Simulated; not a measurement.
**Run report: OsSi, single-point calculation**

OsSi (Pm-3m, 2 atoms in the cell), computed with DFT, r2SCAN, PAW with the program's default frozen-core files, scalar-relativistic; levels and slopes on a fine mesh, independent-particle optical spectra, no spin polarisation.

The structure derives from a Materials Project entry. It belongs to a series of runs on one base structure; here: PAW files in place of LAPW.

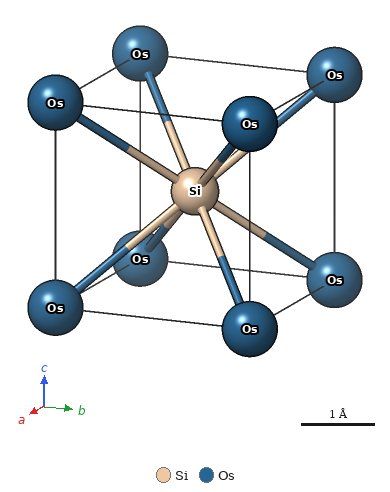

Fig. 1: The structure (ball-and-stick view of the cell of the calculation, seen slightly off an axis). An atom can appear more than once, as a periodic image. Near neighbours in the periodic cell (some may lie outside the picture): Si has 8 Os at 2.54 Å; Os has 8 Si at 2.54 Å.

Input:
```yaml
crystal:
  lattice:
    - [2.93563366057, 0.0, 0.0]
    - [0.0, 2.93563366057, 0.0]
    - [0.0, 0.0, 2.93563366057]
  atoms:
    - { symbol: Si, position: [0.5, 0.5, 0.5] }
    - { symbol: Os, position: [0.0, 0.0, 0.0] }
kpoints:
  mp_grid: { grid: [12, 12, 12] }
scf:
  occupations: { method: fermi_dirac, width: 0.1 }
hamiltonian:
  xc: r2scan
  pseudopotentials: { kind: paw }
output:
  forces: true
  stress: true
  eigenvalues: true
  eigenstates:
    nscf_kmesh: { grid: [20, 20, 20] }
    de_dk: true
    e_range: [-14, 14]
  optics:
    e_range: [0, 20]
    de: 0.2
    sigma: 0.15
    bands: { spectra_wanted_up_to: 20 }
    nscf_kmesh: { grid: [20, 20, 20] }
    drude_damping: 0.1
checkpoint:
  write: ck
  write_wavefunctions: false
```

Launch command:
```bash
dft run input.yaml --threads 1 --pin off --max-ram 3072MiB --backend cpu --events-out ev --progress --plain --runs-dir out
```

Output:
```
Engine: dft, x86_64-unknown-linux-gnu
Pseudopotentials: kind: paw
Pseudopotential: Si, paw, valence charge 4, recommended cutoff 500 eV (meta_gga), Si.paw
Pseudopotential: Os, paw, valence charge 16, recommended cutoff 500 eV (meta_gga), Os.paw
Functional definition: r2SCAN
  parameter k0 = 0.174
  parameter k1 = 0.065
  parameter a1 = 4.9479
  exchange = r2scan_x(k0 = k0, k1 = k1, a1 = a1)
  correlation = r2scan_c
Crystal: 2 atoms, lattice volume = 25.299 Å³
Basis set: ecut = 500 eV, 619 PW (Γ), exchange–correlation on 96×96×96 points (64 copies of the dense FFT grid, shifted against one another)
Bands: 14, of which v1, the nominal top of the filled ones, is band 10 counted from 1 (9 counted from 0)
Symmetry: 48 space group operations
Space group: Pm-3m (ITA 221), of the structure as read, at distance tolerance 2.9e-5 Å
k-points: 84 of 1728
Non-local potential: Si, projectors of the file, l = 0: 2, l = 1: 2, l = 2: 2
Non-local potential: Os, projectors of the file, l = 0: 3, l = 1: 2, l = 2: 2, l = 3: 1
PAW form: soft (Blöchl's): semilocal exchange-correlation on the pseudo side does not see the compensation charge
PAW frozen core: Si, regenerated for the run's functional (the file was generated under x = pbe(κ = 0.804, μ = 0.2195149727645171), c = pbe(β = 0.06672455060314922))
PAW frozen core: Os, regenerated for the run's functional (the file was generated under x = pbe(κ = 0.804, μ = 0.2195149727645171), c = pbe(β = 0.06672455060314922))
PAW one-centre angular grid: Si, 302 points (default); XC on 160 Gauss nodes
PAW one-centre angular grid: Os, 590 points (default); XC on 160 Gauss nodes
Initial density: superposition of atomic densities (neutral atoms: chi_scale 0, normalization atom), corrected by the library's trained network
Initial wavefunctions: pseudopotential atomic-orbital guess
Functional: x = r2scan, c = r2scan; τ floored in thin density (d = 2e-4 eV/Å³)
SCF iter   1: F=—  HF=-12037.351808 eV  |F-HF|=—  |Δ(HF+E_count)|=         —  Δρ=8.55e-3  dr2=9.29e-3  dr2_τ=5.17e-2  ethr=1.77e-3  ⟨swp⟩=5.2  Hψ=6327  notcnv=0
preconditioner: auto → none  [metal: Δε(μ)=0.028 eV  Ē_g=10.007 eV  σ=0.100 eV  W_gap=0.07  n_scr=6 (ndim 8)  ℏωp=25.6 eV  f_vac=0.000  D(μ)=0.39/eV (n_scr^D=0)  sad-step TF]
SCF iter   2: F=—  HF=-12037.392151 eV  |F-HF|=—  |Δ(HF+E_count)|=   4.03e-2  Δρ=5.49e-3  dr2=3.37e-3  dr2_τ=2.76e-4  ethr=4.65e-5  ⟨swp⟩=2.0  Hψ=2687  notcnv=0
SCF iter   3: F=—  HF=-12037.393844 eV  |F-HF|=—  |Δ(HF+E_count)|=   1.69e-3  Δρ=3.16e-3  dr2=3.84e-3  dr2_τ=7.87e-4  ethr=1.68e-5  ⟨swp⟩=2.1  Hψ=1876  notcnv=0
SCF iter   4: F=—  HF=-12037.392850 eV  |F-HF|=—  |Δ(HF+E_count)|=   9.94e-4  Δρ=7.35e-4  dr2=3.46e-5  dr2_τ=8.75e-6  ethr=1.68e-5  ⟨swp⟩=2.3  Hψ=1582  notcnv=0
SCF iter   5: F=—  HF=-12037.392877 eV  |F-HF|=—  |Δ(HF+E_count)|=   2.66e-5  Δρ=1.14e-4  dr2=2.91e-6  dr2_τ=4.44e-7  ethr=1.73e-7  ⟨swp⟩=2.1  Hψ=1724  notcnv=0
SCF iter   6: F=—  HF=-12037.392882 eV  |F-HF|=—  |Δ(HF+E_count)|=   5.62e-6  Δρ=2.36e-5  dr2=1.02e-7  dr2_τ=8.04e-9  ethr=1.45e-8  ⟨swp⟩=2.1  Hψ=1675  notcnv=0
SCF iter   7: F=—  HF=-12037.392874 eV  |F-HF|=—  |Δ(HF+E_count)|=   8.14e-6  Δρ=2.64e-6  dr2=8.66e-10  dr2_τ=4.55e-11  ethr=5.11e-10  ⟨swp⟩=2.0  Hψ=1675  notcnv=0
SCF iter   8: F=—  HF=-12037.392874 eV  |F-HF|=—  |Δ(HF+E_count)|=  7.75e-10  Δρ=5.55e-7  dr2=4.31e-11  dr2_τ=3.97e-12  ethr=4.33e-12  ⟨swp⟩=2.7  Hψ=1975  notcnv=0
SCF iter   9: F=-12037.392874 eV  HF=-12037.392874 eV  |F-HF|=3.64e-12  |Δ(HF+E_count)|=  1.46e-11  Δρ=1.32e-7  dr2=2.27e-12  dr2_τ=2.31e-13  ethr=1.00e-12  ⟨swp⟩=5.0  Hψ=4549  notcnv=0
SCF 1 converged in 9 iterations: F = -12037.392874 eV  dr2 = 2.27e-12
  greatest PAW one-centre occupation: 1.000 electrons in one spin orbital (limit 2), on the Os atom at site 1 (counted from 0), in its partial waves of l = 0
```

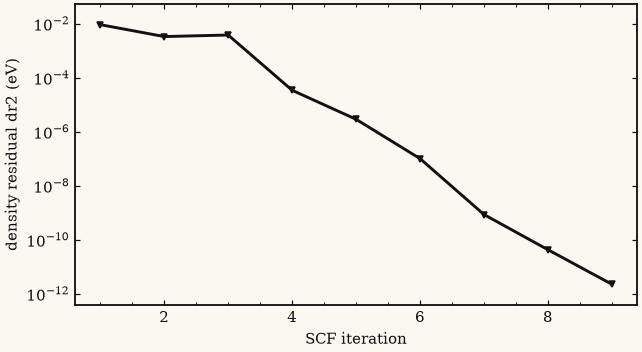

Fig. 2: Convergence of the self-consistent field: density residual dr2 against the SCF iteration. The residual falls almost steadily, with no more than small rises.

```
NSCF: frozen V_eff on 286 k-points
Optics k sum: 0 of 286 k-points
Optics k sum: 15 of 286 k-points
Optics k sum: 29 of 286 k-points
Optics k sum: 43 of 286 k-points
Optics k sum: 58 of 286 k-points
Optics k sum: 72 of 286 k-points
Optics k sum: 86 of 286 k-points
Optics k sum: 101 of 286 k-points
Optics k sum: 115 of 286 k-points
Optics k sum: 129 of 286 k-points
Optics k sum: 143 of 286 k-points
Optics k sum: 158 of 286 k-points
Optics k sum: 172 of 286 k-points
Optics k sum: 186 of 286 k-points
Optics k sum: 201 of 286 k-points
Optics k sum: 215 of 286 k-points
Optics k sum: 229 of 286 k-points
Optics k sum: 244 of 286 k-points
Optics k sum: 258 of 286 k-points
Optics k sum: 272 of 286 k-points
Optics k sum: 286 of 286 k-points
Optics k sum: 0 of 286 k-points
Optics k sum: 15 of 286 k-points
Optics k sum: 29 of 286 k-points
Optics k sum: 43 of 286 k-points
Optics k sum: 58 of 286 k-points
Optics k sum: 72 of 286 k-points
Optics k sum: 86 of 286 k-points
Optics k sum: 101 of 286 k-points
Optics k sum: 115 of 286 k-points
Optics k sum: 129 of 286 k-points
Optics k sum: 143 of 286 k-points
Optics k sum: 158 of 286 k-points
Optics k sum: 172 of 286 k-points
Optics k sum: 186 of 286 k-points
Optics k sum: 201 of 286 k-points
Optics k sum: 215 of 286 k-points
Optics k sum: 229 of 286 k-points
Optics k sum: 244 of 286 k-points
Optics k sum: 258 of 286 k-points
Optics k sum: 272 of 286 k-points
Optics k sum: 286 of 286 k-points
Optics k sum: 0 of 286 k-points
Optics k sum: 15 of 286 k-points
Optics k sum: 29 of 286 k-points
Optics k sum: 43 of 286 k-points
Optics k sum: 58 of 286 k-points
Optics k sum: 72 of 286 k-points
Optics k sum: 86 of 286 k-points
Optics k sum: 101 of 286 k-points
Optics k sum: 115 of 286 k-points
Optics k sum: 129 of 286 k-points
Optics k sum: 143 of 286 k-points
Optics k sum: 158 of 286 k-points
Optics k sum: 172 of 286 k-points
Optics k sum: 186 of 286 k-points
Optics k sum: 201 of 286 k-points
Optics k sum: 215 of 286 k-points
Optics k sum: 229 of 286 k-points
Optics k sum: 244 of 286 k-points
Optics k sum: 258 of 286 k-points
Optics k sum: 272 of 286 k-points
Optics k sum: 286 of 286 k-points
NSCF: frozen V_eff on 286 k-points
output.optics: what the bands over the 32 summed would add to eps1, eps2 and the energy-loss function is held between a lower and an upper bound (5 Lanczos steps). eps1, eps2 and their loss function (loss_summed_bands) are given on every row as the summed bands alone make them. Along an axis, on a row where the two bounds hold the loss function to about 1 % of the greater of itself and 0.5 % of |1/eps|, its cell (loss_completed) is given, with the completed eps1 and eps2 that it is formed of (a cell that is left empty reads nan in the table and null in the record). The two bounds hold it so along every axis on all 100 rows up to 20.000 eV. The run works to bound the rows up to 20.000 eV and no higher ones: a peak of the loss function over that energy may be left empty with no warning. To have the run work for it, set output.optics.bands.spectra_wanted_up_to to a higher energy. perfect_screening_sum, loss_f_sum_n_eff and, beside carriers, perfect_screening_limit are those of loss_summed_bands: over the bounded function the two sums would run over rows that are not all bounded, and lack what the bands left out lay past the top of the energy grid. Bounded is said of the bands left out alone, which are those that the basis at basis.ecutwfc holds: it says nothing of that cutoff, of the k-point mesh, of what the sum inside its cells errs by (eps2_relative_error), of the factors of all_electron_strengths, nor of how far the SCF is converged. The bands left out are taken at the k-points, and what their mean over the points' cells stands off that by is in neither bound: the run's estimate of it, which the test of a row counts in, is 0.01 % of |eps| at the most among the values given; where the mean stood off by over 0.5 % the points' spread read 0.1 to 3 times that
SCF converged after 9 iterations
Free energy (F): -12037.392874 eV
Harris-Foulkes:  -12037.392874 eV  (|F-HF|=3.64e-12)
Internal energy: -12037.380263 eV  (E = F + TS)
E sigma→0 (E₀):  -12037.386568 eV
Entropy (-TS):   -0.012611 eV (-6.306 meV/atom)
Fermi energy:    20.766269 eV
--- Per-component energies (eV) ---
  E_band       = -106.666416
  E_kinetic    = 613.210527
  E_local      = -1147.698121  (includes V_loc(G=0)·N_el)
  E_nonlocal   = 21.346581
  E_hartree    = 487.703134
  E_xc         = -307.879495
  E_vxc        = -369.755796  (∫ρ·V_xc dr)
  E_paw        = -9559.099203  (= ΣΔE_a)
  E_vpaw       = -220.209366  (= ΣTr[D̂ρ^β])
  E_aug_tail   = -0.000130  (compensation charges beyond the density's cutoff)
  E_vtau       = 21.033584  (kinetic-family band-sum trace: ∫τ·v_τ [+ j·A + Jᵃ·Aᵃ] dr)
  E_ewald      = -2144.502110
  E_core_change = -0.461446  (= ΣΔE_core)
  E_smearing   = -0.012611  (= −TS)
  E_closure    = 0.000000  (closes the sum)
  Σ components = -12037.392874   (vs F -12037.392874, Δ=0.00e0)
--- Forces (eV/Å), atoms counted from 1 ---
  atom   1  Si     0.00000000    -0.00000000    -0.00000000
  atom   2  Os    -0.00000000     0.00000000     0.00000000
  max |Σ_I F_I| component: 8.22e-31 eV/Å
--- Stress (GPa, compression-positive) ---
       -0.002563       0.000000       0.000000
        0.000000      -0.002563       0.000000
        0.000000       0.000000      -0.002563
  P = ⅓ Tr σ = -0.0026 GPa (-0.026 kbar)
--- Band table (eV; the first three rows and the last of 84) ---
  k-point 0: bands = ["-67.4363", "-26.2080", "-26.2080", "-26.2080", "5.8427", "14.9041", "14.9041", "20.1033", "20.1033", "20.1033", "23.0994", "23.0994", "23.0994", "31.1186"]
  k-point 1: bands = ["-67.4354", "-26.2289", "-26.2062", "-26.2062", "5.9975", "14.9139", "14.9697", "19.6839", "19.6839", "20.1324", "22.6007", "23.6156", "23.6156", "30.6104"]
  k-point 2: bands = ["-67.4329", "-26.2856", "-26.2013", "-26.2013", "6.4524", "14.8217", "15.1565", "18.8813", "18.8813", "20.2131", "21.7172", "24.7155", "24.7155", "29.4390"]
  k-point 83: bands = ["-67.3967", "-26.4366", "-26.4366", "-26.4366", "12.6680", "12.6680", "12.6680", "17.2944", "22.5522", "22.5522", "23.0286", "23.0286", "23.0286", "28.7754"]
--- Fermi surface from the table of eigenstates, both spin states counted (twice the sheets' area in a run without spin) ---
  How far the three rows differ hints at the mesh's error and does not bound it.
  reading                E - E_F (eV)   area (Å⁻²)  resistivity times mean free path along x, y, z (Ω·m²), under one mean free path over the surface
  by tetrahedra                0.1283       19.006  1.6085e-15  1.6085e-15  1.6085e-15
  by the states' slopes        0.0364       16.713  1.8292e-15  1.8292e-15  1.8292e-15
  on every second point        0.2067       13.206  2.3149e-15  2.3149e-15  2.3149e-15
```

Summary:

| quantity | value |
| --- | --- |
| outcome | converged |
| space group (tolerance 0.01 Å) | Pm-3m (221) |
| electrons treated | 20 |
| free energy | −12037.3929 eV |
| Fermi energy | 20.766 eV |
| pressure | 0.00 GPa |
| largest force (length of the vector) | under 0.001 eV/Å |
| hardware | 1 thread of Intel Xeon (Granite Rapids), 32 GiB of memory available, shared host |
| wall time | 70 s |
| peak memory | 1.2 GiB |

Warnings of the run: the optical spectrum is taken on partly filled bands. Spin–orbit coupling is left out, which matters for Os.
